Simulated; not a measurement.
**GaH2+ (triplet): wave-function methods side by side at distance Ga1–H2 = 2.146 Å, cc-pVTZ**

How much of the correlation energy of GaH2+ (triplet) does each wave-function method recover here?

Method: cc-pVTZ, core rule «outside noble gas», up to 14 orbitals frozen; program: unnamed code, Gaussian basis.

To be run: UHF; CCSD(T) on ROHF; CCSD(T) on UHF; BCCD(T) on ROHF; CISD; CCSDT(Q) on ROHF; CCSDT(Q) on UHF; CASSCF and MRCISD+Q, 4 electrons in 4 orbitals; CASSCF and NEVPT2, 4 electrons in 4 orbitals; CASSCF and MRCISD+Q, 4 electrons in 6 orbitals; CASSCF and NEVPT4(SD), 4 electrons in 6 orbitals; CASSCF and NEVPT2, 4 electrons in 6 orbitals; Full CI.

24 further runs of the same task are left out: 3 for a known fault of the program, 16 that didn't finish, 5 set aside as unsound or not needed.

## 1. The system

The geometry derives from a PBE0/def2-TZVP stationary point (not a proven minimum). One bond is set to the value named and the two fragments are kept rigid. No spin-orbit coupling is included. The filled d shell of Ga may be among the frozen orbitals whatever the setting's name suggests; the logs give the count.

3 atoms, charge 1, spin multiplicity 3.

Atoms are counted from 1 here; the program's logs count them from 0.

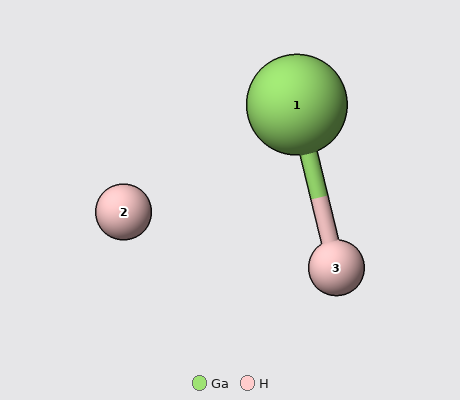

The structure; gallium green, hydrogen pink; atoms are numbered from 1 in the order of the file.

Geometry (Å):

```xyz
3
GaH2
Ga    0.0000   -0.0031   -0.0445
H     0.0000    1.2570    1.6926
H     0.0000   -1.0414    1.3867
```

In the tables R marks a restricted open-shell determinant and U an unrestricted one; 'pair' is the active space of 4 electrons in 4 orbitals; 'valence' is the active space of 4 electrons in 6 orbitals; energies count from the table's Hartree-Fock row.

## 2. UHF

Input file in.yaml:

```yaml
crystal:
  periodic: [false, false, false]
  atoms:
    - {symbol: Ga, position_ang: [0.000000, -0.003117, -0.044515]}
    - {symbol: H, position_ang: [0.000000, 1.257003, 1.692555]}
    - {symbol: H, position_ang: [0.000000, -1.041369, 1.386711]}
basis:
  gaussian: {orbitals: cc-pVTZ}
total_charge: 1
magnetization: {spin_polarized: true, initial_magnetization: 2}
hamiltonian: {xc: hf}
output: {orbitals: {seedname: orbitals}}
```

Started as:

```console
> dft run in.yaml --threads 1 --pin off --events-out ev --progress --plain --max-ram 2393MiB
```

Log:

```text
Functional definition: HF
  name "HF"
  cite "Fock, Z. Phys. 61, 126 (1930) doi:10.1007/BF01340294"
  parent pbe
  exchange = exact_x
  correlation = 0
585 factors; their error is unknown
mean field evaluation 1: about -52354.8827 eV, gradient 6.6e0 eV
mean field evaluation 2: about -52355.4873 eV, gradient 2.9e0 eV
mean field evaluation 4: about -52355.6746 eV, gradient 3.2e-1 eV
mean field evaluation 8: about -52356.5020 eV, gradient 3.2e-1 eV
mean field -52356.50254274 eV, -1924.0659799337 hartree, gradient 1.6e-5 eV, S^2 2.058146; 0 other end points of the search recorded, 0 dependent functions left out
reference -52356.50254274 eV, -1924.0659799337 hartree; 17, 15 occupied and 54, 56 virtual orbitals, 585 factors
Total energy: -52356.50254274 eV, -1924.0659799337 hartree
```

Run time: 0.63 s. Hardware: 1 thread of Intel Xeon Platinum 8259CL at 2.50GHz, shared host.

From the report: ⟨S²⟩ of the determinant 2.058 (pure triplet: 2.00).

## 3. CCSD(T) on ROHF

Changes to in.yaml since step 2:

```diff
@@ -9,4 +9,4 @@
 total_charge: 1
-magnetization: {spin_polarized: true, initial_magnetization: 2}
-hamiltonian: {xc: hf}
-output: {orbitals: {seedname: orbitals}}
+magnetization: {spin_polarized: false, initial_magnetization: 2}
+correlation: {method: ccsd_t, electrons: outside_noble_gas}
+output: {forces: true}
```

Launched as before.

Log, cut to the lines that bear on the results:

```text
Functional definition: HF
  name "HF"
  cite "Fock, Z. Phys. 61, 126 (1930) doi:10.1007/BF01340294"
  parent pbe
[...]
435 factors; integrals over basis functions are off by at most 9.9e-4 eV
[...]
mean field -52356.16460668 eV, -1924.0535610125 hartree, gradient 2.2e-6 eV, S^2 2.000000; 0 other end points of the search recorded, 0 dependent functions left out
[...]
14 core orbitals not correlated: weight in the atoms' cores, before any rotation towards them, 0.999 or more for the frozen orbitals, at most 0.000 for the correlated occupied ones
reference -52356.16460668 eV, -1924.0535610125 hartree; 3, 1 occupied and 54, 56 virtual orbitals, 435 factors
second order -1.12588195 eV of doubles, -0.14401589 eV of singles
cycle   1  -1.51624174 eV  change   -2.4e-1 eV  update   5.3e-2
[...]
cycle  13  -1.69170790 eV  change    6.0e-7 eV  update   7.4e-7
perturbative correction -0.03267478 eV, -0.0012007762 hartree
[...]
Total energy: -52357.88898936 eV, -1924.1169309073 hartree
Atom 0 at     0.000000    -0.003117    -0.044515 Å, force    -0.000000    -0.074441     0.538103 eV/Å
Atom 1 at     0.000000     1.257003     1.692555 Å, force     0.000000    -0.139619    -0.215303 eV/Å
Atom 2 at     0.000000    -1.041369     1.386711 Å, force     0.000000     0.214060    -0.322800 eV/Å
Dipole moment:     0.000000     0.051439     0.125744 e Å
```

Run time: 5.5 s. Hardware: 1 thread of Intel Xeon Platinum 8259CL at 2.50GHz, shared host; peak memory 0.25 GiB.

From the report: correlation -1.7244 eV; T1 0.049; largest double amplitude 0.07.

## 4. CCSD(T) on UHF

Changes to in.yaml since step 3:

```diff
@@ -9,3 +9,3 @@
 total_charge: 1
-magnetization: {spin_polarized: false, initial_magnetization: 2}
+magnetization: {spin_polarized: true, initial_magnetization: 2}
 correlation: {method: ccsd_t, electrons: outside_noble_gas}
```

The command is unchanged.

Log, cut to the lines that bear on the results:

```text
Functional definition: HF
  name "HF"
  cite "Fock, Z. Phys. 61, 126 (1930) doi:10.1007/BF01340294"
  parent pbe
[...]
435 factors; integrals over basis functions are off by at most 9.9e-4 eV
[...]
mean field -52356.50312821 eV, -1924.0660014494 hartree, gradient 2.0e-6 eV, S^2 2.058146; 0 other end points of the search recorded, 0 dependent functions left out
14 core orbitals not correlated: weight in the atoms' cores, before any rotation towards them, 0.999 or more for the frozen orbitals, at most 0.000 for the correlated occupied ones
reference -52356.50312821 eV, -1924.0660014494 hartree; 3, 1 occupied and 54, 56 virtual orbitals, 435 factors
second order -0.94534400 eV of doubles, -0.00000000 eV of singles
cycle   1  -1.17052460 eV  change   -2.3e-1 eV  update   5.4e-2
[...]
cycle  13  -1.37366626 eV  change    9.2e-7 eV  update   5.2e-7
perturbative correction -0.02316370 eV, -0.0008512504 hartree
[...]
Total energy: -52357.89995818 eV, -1924.1173340038 hartree
Atom 0 at     0.000000    -0.003117    -0.044515 Å, force    -0.000000    -0.081917     0.560025 eV/Å
Atom 1 at     0.000000     1.257003     1.692555 Å, force    -0.000000    -0.143421    -0.221057 eV/Å
Atom 2 at     0.000000    -1.041369     1.386711 Å, force     0.000000     0.225338    -0.338969 eV/Å
Dipole moment:    -0.000000     0.052115     0.125129 e Å
```

Wall time 4.9 s (1 thread of Intel Xeon Platinum 8259CL at 2.50GHz, shared host); peak memory 0.26 GiB.

From the report: ⟨S²⟩ of the determinant 2.058 (pure triplet: 2.00); correlation -1.3968 eV; T1 0.028; largest double amplitude 0.06.

## 5. BCCD(T) on ROHF

Changes to in.yaml since step 4:

```diff
@@ -9,4 +9,3 @@
 total_charge: 1
-magnetization: {spin_polarized: true, initial_magnetization: 2}
-correlation: {method: ccsd_t, electrons: outside_noble_gas}
-output: {forces: true}
+magnetization: {spin_polarized: false, initial_magnetization: 2}
+correlation: {method: bccd_t, electrons: outside_noble_gas}
```

The command is unchanged.

Log, cut to the lines that bear on the results:

```text
Functional definition: HF
  name "HF"
  cite "Fock, Z. Phys. 61, 126 (1930) doi:10.1007/BF01340294"
  parent pbe
[...]
435 factors; integrals over basis functions are off by at most 9.9e-4 eV
[...]
mean field -52356.16460668 eV, -1924.0535610125 hartree, gradient 2.2e-6 eV, S^2 2.000000; 0 other end points of the search recorded, 0 dependent functions left out
[...]
14 core orbitals not correlated: weight in the atoms' cores, before any rotation towards them, 0.999 or more for the frozen orbitals, at most 0.000 for the correlated occupied ones
reference -52356.16460668 eV, -1924.0535610125 hartree; 3, 1 occupied and 54, 56 virtual orbitals, 435 factors
second order -1.12588195 eV of doubles, -0.14401589 eV of singles
cycle   1  -1.54187145 eV  change   -2.7e-1 eV  update   5.5e-2
[...]
cycle  12  -1.69761605 eV  change   -2.5e-6 eV  update   3.8e-6
perturbative correction -0.02702796 eV, -0.0009932592 hartree
Total energy: -52357.88925069 eV, -1924.1169405110 hartree
```

Run time: 2.7 s. Hardware: 1 thread of Intel Xeon Platinum 8259CL at 2.50GHz, shared host.

From the report: correlation -1.7246 eV; largest double amplitude 0.06.

## 6. CISD

Changes to in.yaml since step 5:

```diff
@@ -10,2 +10,2 @@
 magnetization: {spin_polarized: false, initial_magnetization: 2}
-correlation: {method: bccd_t, electrons: outside_noble_gas}
+correlation: {active_space: {ras: {orbitals: [1, 2, 54], electrons: 4, max_holes: 2, max_particles: 2}, fixed_orbitals: true}}
```

Launched as before.

Log:

```text
Functional definition: HF
  name "HF"
  cite "Fock, Z. Phys. 61, 126 (1930) doi:10.1007/BF01340294"
  parent pbe
  exchange = exact_x
  correlation = 0
435 factors; integrals over basis functions are off by at most 9.9e-4 eV
mean field evaluation 1: about -52355.6242 eV, gradient 6.0e0 eV
mean field evaluation 2: about -52355.6256 eV, gradient 6.0e0 eV
mean field evaluation 4: about -52356.1313 eV, gradient 9.7e-1 eV
mean field evaluation 8: about -52356.1606 eV, gradient 1.8e-1 eV
mean field evaluation 16: about -52356.1646 eV, gradient 2.2e-6 eV
mean field -52356.16460668 eV, -1924.0535610125 hartree, gradient 2.2e-6 eV, S^2 2.000000; 0 other end points of the search recorded, 0 dependent functions left out
reference -52356.16460668 eV, -1924.0535610125 hartree; 17, 15 occupied and 54, 56 virtual orbitals, 435 factors
state -52357.85677422 eV, -1924.1157470227 hartree
Total energy: -52357.85677422 eV, -1924.1157470227 hartree
```

Wall time 1.7 s (1 thread of Intel Xeon Platinum 8259CL at 2.50GHz, shared host).

From the report: 19,935 determinants.

## 7. CCSDT(Q) on ROHF

Changes to in.yaml since step 6:

```diff
@@ -10,2 +10,2 @@
 magnetization: {spin_polarized: false, initial_magnetization: 2}
-correlation: {active_space: {ras: {orbitals: [1, 2, 54], electrons: 4, max_holes: 2, max_particles: 2}, fixed_orbitals: true}}
+correlation: {method: ccsdt_q, electrons: outside_noble_gas}
```

The command is unchanged.

Log, cut to the lines that bear on the results:

```text
Functional definition: HF
  name "HF"
  cite "Fock, Z. Phys. 61, 126 (1930) doi:10.1007/BF01340294"
  parent pbe
[...]
835 factors; integrals over basis functions are off by at most 1.8e-7 eV
[...]
mean field -52356.16462377 eV, -1924.0535616406 hartree, gradient 2.4e-6 eV, S^2 2.000000; 0 other end points of the search recorded, 0 dependent functions left out
[...]
14 core orbitals not correlated: weight in the atoms' cores, before any rotation towards them, 0.999 or more for the frozen orbitals, at most 0.000 for the correlated occupied ones
reference -52356.16462377 eV, -1924.0535616406 hartree; 3, 1 occupied and 54, 56 virtual orbitals, 835 factors
second order -1.12589275 eV of doubles, -0.14401693 eV of singles
cycle   1  -1.51623667 eV  change   -2.4e-1 eV  update   5.5e-2
[...]
cycle  15  -1.73448415 eV  change   -3.0e-7 eV  update   2.9e-7
perturbative correction -0.00030477 eV, -0.0000112002 hartree
Total energy: -52357.89941270 eV, -1924.1173139577 hartree
```

Run time: 16 s. Hardware: 1 thread of Intel Xeon Platinum 8259CL at 2.50GHz, shared host; peak memory 0.37 GiB.

From the report: correlation -1.7348 eV; T1 0.050; largest double amplitude 0.08.

## 8. CCSDT(Q) on UHF

Changes to in.yaml since step 7:

```diff
@@ -9,3 +9,3 @@
 total_charge: 1
-magnetization: {spin_polarized: false, initial_magnetization: 2}
+magnetization: {spin_polarized: true, initial_magnetization: 2}
 correlation: {method: ccsdt_q, electrons: outside_noble_gas}
```

Same command.

Log, cut to the lines that bear on the results:

```text
Functional definition: HF
  name "HF"
  cite "Fock, Z. Phys. 61, 126 (1930) doi:10.1007/BF01340294"
  parent pbe
[...]
835 factors; integrals over basis functions are off by at most 1.8e-7 eV
[...]
mean field -52356.50314639 eV, -1924.0660021173 hartree, gradient 3.1e-6 eV, S^2 2.058146; 0 other end points of the search recorded, 0 dependent functions left out
14 core orbitals not correlated: weight in the atoms' cores, before any rotation towards them, 0.999 or more for the frozen orbitals, at most 0.000 for the correlated occupied ones
reference -52356.50314639 eV, -1924.0660021173 hartree; 3, 1 occupied and 54, 56 virtual orbitals, 835 factors
second order -0.94535288 eV of doubles, -0.00000000 eV of singles
cycle   1  -1.17051847 eV  change   -2.3e-1 eV  update   5.5e-2
[...]
cycle  15  -1.40628518 eV  change   -1.2e-7 eV  update   2.4e-7
perturbative correction -0.00024594 eV, -0.0000090381 hartree
Total energy: -52357.90967750 eV, -1924.1176911825 hartree
```

Run time: 15 s. Hardware: 1 thread of Intel Xeon Platinum 8259CL at 2.50GHz, shared host; peak memory 0.36 GiB.

From the report: ⟨S²⟩ of the determinant 2.058 (pure triplet: 2.00); correlation -1.4065 eV; T1 0.028; largest double amplitude 0.06.

## 9. CASSCF and MRCISD+Q, 4 electrons in 4 orbitals

Changes to in.yaml since step 8:

```diff
@@ -9,3 +9,3 @@
 total_charge: 1
-magnetization: {spin_polarized: true, initial_magnetization: 2}
-correlation: {method: ccsdt_q, electrons: outside_noble_gas}
+magnetization: {spin_polarized: false, initial_magnetization: 2}
+correlation: {method: fic_mrcisd_q, electrons: outside_noble_gas, active_space: {window: {electrons: 4, orbitals: 4}}}
```

Same command.

Log, cut to the lines that bear on the results:

```text
Functional definition: HF
  name "HF"
  cite "Fock, Z. Phys. 61, 126 (1930) doi:10.1007/BF01340294"
  parent pbe
[...]
435 factors; integrals over basis functions are off by at most 9.9e-4 eV
[...]
mean field -52356.16460668 eV, -1924.0535610125 hartree, gradient 2.2e-6 eV, S^2 2.000000; 0 other end points of the search recorded, 0 dependent functions left out
reference -52356.16460668 eV, -1924.0535610125 hartree; 17, 15 occupied and 54, 56 virtual orbitals, 435 factors
state -52356.85588408 eV, -1924.0789649885 hartree
contracted CI cycle   1: correlation 0.00000000 eV, 0.0000000000 hartree, residual 6.77e0 eV
contracted CI cycle   2: correlation -0.90245331 eV, -0.0331645474 hartree, residual 2.12e0 eV
contracted CI cycle   3: correlation -0.97743788 eV, -0.0359201797 hartree, residual 6.70e-1 eV
contracted CI cycle   4: correlation -0.98536764 eV, -0.0362115929 hartree, residual 2.31e-1 eV
contracted CI cycle   5: correlation -0.98621342 eV, -0.0362426748 hartree, residual 7.05e-2 eV
contracted CI cycle   6: correlation -0.98629464 eV, -0.0362456595 hartree, residual 2.31e-2 eV
contracted CI cycle   7: correlation -0.98630298 eV, -0.0362459659 hartree, residual 7.49e-3 eV
contracted CI cycle   8: correlation -0.98630393 eV, -0.0362460009 hartree, residual 2.29e-3 eV
contracted CI cycle   9: correlation -0.98630402 eV, -0.0362460043 hartree, residual 7.69e-4 eV
state -52356.85588408 eV, -1924.0789649885 hartree; corrected -52357.87862225 eV, -1924.1165499229 hartree
Total energy: -52357.87862225 eV, -1924.1165499229 hartree
```

Run time: 3.1 s. Hardware: 1 thread of Intel Xeon Platinum 8259CL at 2.50GHz, shared host.

From the report: 36 determinants; active occupations 1.96, 1.00, 1.00, 0.04.

## 10. CASSCF and NEVPT2, 4 electrons in 4 orbitals

Changes to in.yaml since step 9:

```diff
@@ -10,2 +10,2 @@
 magnetization: {spin_polarized: false, initial_magnetization: 2}
-correlation: {method: fic_mrcisd_q, electrons: outside_noble_gas, active_space: {window: {electrons: 4, orbitals: 4}}}
+correlation: {method: sc_nevpt2, electrons: outside_noble_gas, active_space: {window: {electrons: 4, orbitals: 4}}}
```

The command is unchanged.

Log:

```text
Functional definition: HF
  name "HF"
  cite "Fock, Z. Phys. 61, 126 (1930) doi:10.1007/BF01340294"
  parent pbe
  exchange = exact_x
  correlation = 0
435 factors; integrals over basis functions are off by at most 9.9e-4 eV
mean field evaluation 1: about -52355.6242 eV, gradient 6.0e0 eV
mean field evaluation 2: about -52355.6256 eV, gradient 6.0e0 eV
mean field evaluation 4: about -52356.1313 eV, gradient 9.7e-1 eV
mean field evaluation 8: about -52356.1606 eV, gradient 1.8e-1 eV
mean field evaluation 16: about -52356.1646 eV, gradient 2.2e-6 eV
mean field -52356.16460668 eV, -1924.0535610125 hartree, gradient 2.2e-6 eV, S^2 2.000000; 0 other end points of the search recorded, 0 dependent functions left out
reference -52356.16460668 eV, -1924.0535610125 hartree; 17, 15 occupied and 54, 56 virtual orbitals, 435 factors
state -52356.85588408 eV, -1924.0789649885 hartree
state -52356.85588408 eV, -1924.0789649885 hartree; corrected -52357.49728517 eV, -1924.1025360438 hartree
Total energy: -52357.49728517 eV, -1924.1025360438 hartree
```

Run time: 2.9 s. Hardware: 1 thread of Intel Xeon Platinum 8259CL at 2.50GHz, shared host.

From the report: 36 determinants; active occupations 1.96, 1.00, 1.00, 0.04.

## 11. CASSCF and MRCISD+Q, 4 electrons in 6 orbitals

Changes to in.yaml since step 10:

```diff
@@ -10,2 +10,2 @@
 magnetization: {spin_polarized: false, initial_magnetization: 2}
-correlation: {method: sc_nevpt2, electrons: outside_noble_gas, active_space: {window: {electrons: 4, orbitals: 4}}}
+correlation: {method: fic_mrcisd_q, electrons: outside_noble_gas, active_space: {window: {electrons: 4, orbitals: 6}, shells: [{species: Ga, l: s, shell: 4}, {species: Ga, l: p, shell: 4}, {species: H, l: s, shell: 1}]}}
```

Same command.

Log, cut to the lines that bear on the results:

```text
Functional definition: HF
  name "HF"
  cite "Fock, Z. Phys. 61, 126 (1930) doi:10.1007/BF01340294"
  parent pbe
[...]
835 factors; integrals over basis functions are off by at most 1.8e-7 eV
[...]
mean field -52356.16462377 eV, -1924.0535616406 hartree, gradient 2.4e-6 eV, S^2 2.000000; 0 other end points of the search recorded, 0 dependent functions left out
reference -52356.16462377 eV, -1924.0535616406 hartree; 17, 15 occupied and 54, 56 virtual orbitals, 835 factors
state -52357.29172547 eV, -1924.0949818641 hartree
contracted CI cycle   1: correlation 0.00000000 eV, 0.0000000000 hartree, residual 5.78e0 eV
contracted CI cycle   2: correlation -0.55942198 eV, -0.0205583787 hartree, residual 1.41e0 eV
contracted CI cycle   3: correlation -0.58664363 eV, -0.0215587556 hartree, residual 3.07e-1 eV
contracted CI cycle   4: correlation -0.58800564 eV, -0.0216088089 hartree, residual 7.51e-2 eV
contracted CI cycle   5: correlation -0.58807617 eV, -0.0216114005 hartree, residual 1.65e-2 eV
contracted CI cycle   6: correlation -0.58807974 eV, -0.0216115317 hartree, residual 3.98e-3 eV
contracted CI cycle   7: correlation -0.58807992 eV, -0.0216115386 hartree, residual 8.45e-4 eV
state -52357.29172547 eV, -1924.0949818641 hartree; corrected -52357.88885398 eV, -1924.1169259320 hartree
Total energy: -52357.88885398 eV, -1924.1169259320 hartree
Checks for a lower state left out: starts, orbital_swaps
```

It took 3.6 s on 1 thread of Intel Xeon Platinum 8259CL at 2.50GHz, shared host.

From the report: 125 determinants; active occupations 1.92, 1.00, 0.99, 0.04, 0.03, 0.02.

## 12. CASSCF and NEVPT4(SD), 4 electrons in 6 orbitals

Input file in.yaml:

```yaml
crystal:
  periodic: [false, false, false]
  atoms:
    - {symbol: Ga, position_ang: [0.000000, -0.003117, -0.044515]}
    - {symbol: H, position_ang: [0.000000, 1.257003, 1.692555]}
    - {symbol: H, position_ang: [0.000000, -1.041369, 1.386711]}
basis:
  gaussian: {orbitals: cc-pVTZ}
total_charge: 1
magnetization: {spin_polarized: false, initial_magnetization: 2}
correlation: {method: fic_nevpt4_sd, electrons: outside_noble_gas, active_space: {window: {electrons: 4, orbitals: 6}, shells: [{species: Ga, l: s, shell: 4}, {species: Ga, l: p, shell: 4}, {species: H, l: s, shell: 1}]}}
```

Launched as before.

Log:

```text
Functional definition: HF
  name "HF"
  cite "Fock, Z. Phys. 61, 126 (1930) doi:10.1007/BF01340294"
  parent pbe
  exchange = exact_x
  correlation = 0
835 factors; integrals over basis functions are off by at most 1.8e-7 eV
mean field evaluation 1: about -52355.6244 eV, gradient 6.0e0 eV
mean field evaluation 2: about -52355.6256 eV, gradient 6.0e0 eV
mean field evaluation 4: about -52356.1308 eV, gradient 9.7e-1 eV
mean field evaluation 8: about -52356.1606 eV, gradient 1.8e-1 eV
mean field evaluation 16: about -52356.1646 eV, gradient 2.4e-6 eV
mean field -52356.16462377 eV, -1924.0535616406 hartree, gradient 2.4e-6 eV, S^2 2.000000; 0 other end points of the search recorded, 0 dependent functions left out
reference -52356.16462377 eV, -1924.0535616406 hartree; 17, 15 occupied and 54, 56 virtual orbitals, 835 factors
state -52357.29172547 eV, -1924.0949818641 hartree
state -52357.29172547 eV, -1924.0949818641 hartree; corrected -52357.86626877 eV, -1924.1160959407 hartree
Total energy: -52357.86626877 eV, -1924.1160959407 hartree
Checks for a lower state left out: starts, orbital_swaps
```

Run time: 3.5 s. Hardware: 1 thread of Intel Xeon Platinum 8259CL at 2.50GHz, shared host.

From the report: 125 determinants; active occupations 1.92, 1.00, 0.99, 0.04, 0.03, 0.02.

(Part 1 of 2 ends here.)
